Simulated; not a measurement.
# Fe₃Co: magnetic order against temperature

Fe₃Co in the tetragonal space group P4/mmm; a = 4.024 Å and c = 2.828 Å. Classical Heisenberg spins (384 of them), simulated by Monte Carlo with exchange couplings computed with PBEsol.

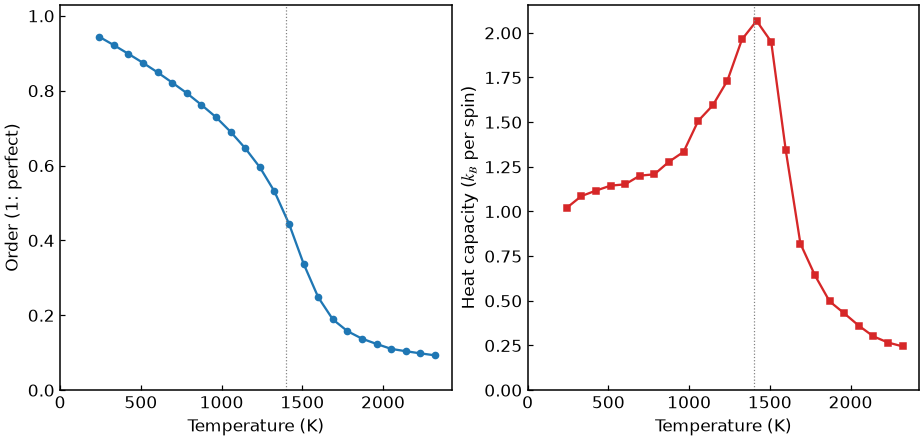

The heat capacity peaks near 1400 K, where the ferromagnetic order breaks down; the grid of temperatures makes this uncertain by some 90 K. Mean-field theory with the same couplings puts the transition at 2020 K, about 40 % higher, because it leaves out the fluctuations of neighbouring spins. Couplings and temperature belong to the order that was computed; the real material may order differently. Above the peak a little order remains because the simulated piece of crystal is finite, and the scatter of the points is statistical. Towards low temperature the heat capacity tends to one k_B per spin, not to zero: the spins are classical vectors.

Whether Fe₃Co takes this structure at room conditions isn't tested here.

Run time: 31 min on 4 threads of Arm Neoverse V2, shared host (SCF, exchange couplings and bands, from a saved state, PBEsol, spin-polarised, Fe3Co, 4 atoms, k-mesh 10×10×14, cutoff 420 eV). The earlier runs whose files it reads are not counted.
